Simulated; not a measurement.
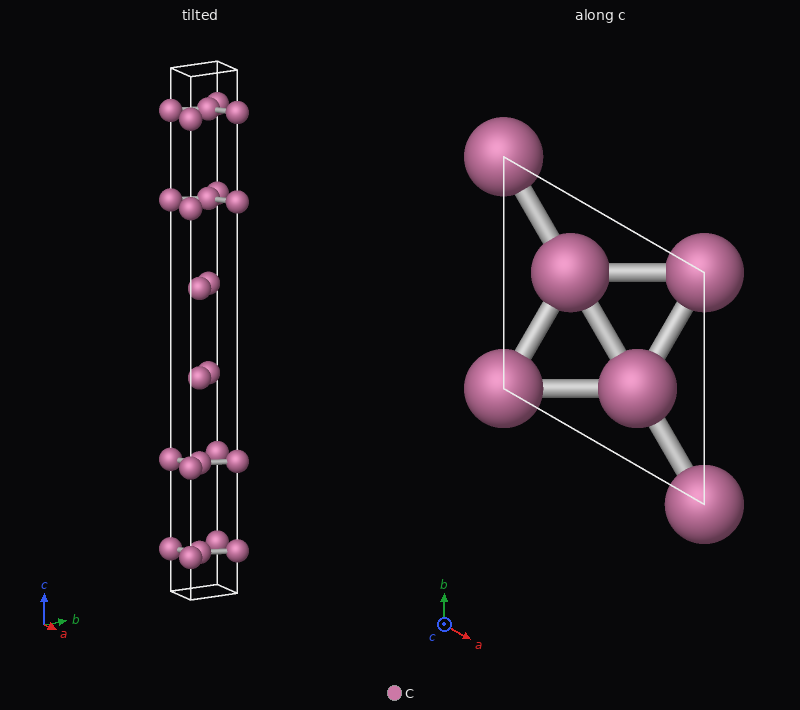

We look at a ball-and-stick model of the crystal slightly off an axis and along the c axis. Thin lines show the conventional unit cell, with boundary atoms drawn in all their periodic places.

C, space group R-3m (No. 166), a = 2.44 Å, b = 2.44 Å, c = 18.84 Å, α = 90.00°, β = 90.00°, γ = 120.00°.

Calculation details: DFT r2SCAN, scalar-relativistic, plane waves, PAW; 500 eV cutoff, k-points about 0.17 Å⁻¹ apart, Gaussian smearing of 0.01 eV, no spin polarisation.

> Does it come out as a metal, or with a gap?

A metal: bands cross the Fermi level.

> Which way would the volume go on relaxing?

The computed pressure is 8.0 GPa (compressed: it would expand).

The model was built from a structure listed in the Materials Project. Earlier steps of the study may have refined or changed the cell and positions. A calculation with the program used it as input.

At this level of theory the cell isn't at rest (compressed, at 8 GPa), so its distances can differ from those at equilibrium, the more so the softer the solid.

Cost: the run behind this (4 atoms in its input, 2 SCF iterations) took 31 s (wall time) on one thread of Intel Xeon Platinum 8375C (Ice Lake), with a peak memory of 0.62 GiB. The host was shared, so the time is rough. The program was a development build.
